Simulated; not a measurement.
# Single-point calculation, with input and output: Si$_{2}$S$_{2}$

The run: single-point calculation of Si$_{2}$S$_{2}$, multiplicity 3. Method and program: UKS PBE0-D4/def2-SVP.

The geometry comes from this level: PBE0-D4/def2-TZVP.

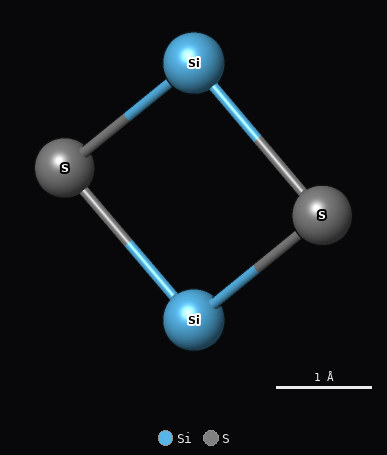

*The structure (ball-and-stick view, seen at a tilt).*

**Summary**

- outcome: converged
- total energy: −37400.3319 eV
- mean-field energy: −37400.1275 eV
- dispersion energy: −0.2044 eV
- ⟨S²⟩: 2.017
- SCF solution under orbital rotations: stable
- HOMO (either spin): −5.22 eV
- LUMO (either spin): −4.40 eV
- hardware: 4 threads of Arm Neoverse V2, 23 GiB of memory available, shared host
- wall time: 1.4 s (CPU time 5.2 s)
- peak memory: 0.34 GiB

**Input file**
```yaml
crystal:
  periodic: [false, false, false]
  atoms:
    - {symbol: Si, position_ang: [1.248772, -0.370175, -0.549550]}
    - {symbol: Si, position_ang: [-1.253262, 0.367112, 0.544036]}
    - {symbol: S, position_ang: [-0.050709, -1.378329, 0.811886]}
    - {symbol: S, position_ang: [0.055198, 1.381383, -0.806382]}
basis:
  gaussian: {orbitals: def2-SVP, initial_orbitals: start.molden}
magnetization: {spin_polarized: true, initial_magnetization: 2}
hamiltonian: {xc: pbe0, dispersion: d4}
output: {orbitals: {seedname: orbitals}}
```

Command:
```bash
dft run in.yaml --threads 4 --pin off --events-out ev --progress --plain --max-ram 3916MiB
```

**Log**
```
Functional definition: PBE0
  name "PBE0"
  cite "Adamo & Barone, J. Chem. Phys. 110, 6158 (1999) doi:10.1063/1.478522"
  cite "Perdew, Burke & Ernzerhof, Phys. Rev. Lett. 77, 3865 (1996) doi:10.1103/PhysRevLett.77.3865"
  parent pbe
  parameter a = 0.25
  parameter kappa = 0.804
  parameter beta = 0.06672455060314922
  exchange = (1 - a)*pbe_x(kappa = kappa, mu = beta*pi^2/3) + a*exact_x
  correlation = pbe_c(beta = beta)
648 factors; integrals over basis functions are off by at most 8.4e-4 eV
mean field evaluation 1: about -37400.0407 eV, gradient 3.4e0 eV
mean field evaluation 2: about -37400.1240 eV, gradient 7.6e-2 eV
mean field evaluation 4: about -37400.1275 eV, gradient 1.2e-4 eV
mean field evaluation 8: about -37399.6169 eV, gradient 8.2e0 eV
mean field evaluation 16: about -37400.1275 eV, gradient 3.5e-3 eV
mean field evaluation 32: about -37400.1084 eV, gradient 5.0e-1 eV
mean field -37400.12747920 eV, -1374.4293341438 hartree, gradient 1.6e-5 eV, S^2 2.017233; 3 other end points of the search recorded, 0 dependent functions left out
reference -37400.12749995 eV, -1374.4293349062 hartree; 31, 29 occupied and 41, 43 virtual orbitals, 648 factors
Total energy: -37400.33188657 eV, -1374.4368459760 hartree
```

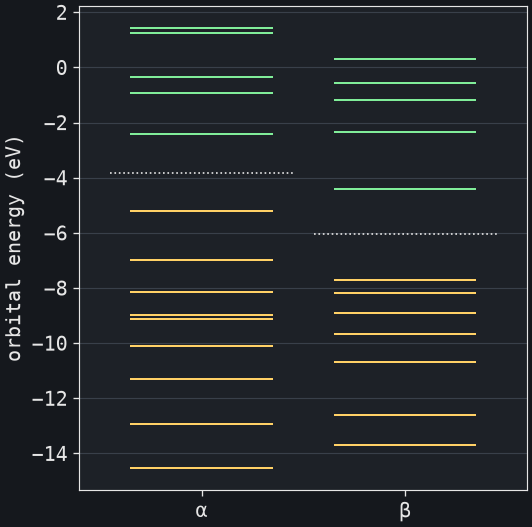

*Orbital energies near the frontier for α and β spins; the dotted line parts filled from empty levels, and levels within 0.02 eV of each other stand side by side.*

α: highest filled −5.22 eV, lowest empty −2.41 eV, 2.81 eV apart; β: highest filled −7.72 eV, lowest empty −4.40 eV, 3.32 eV apart.
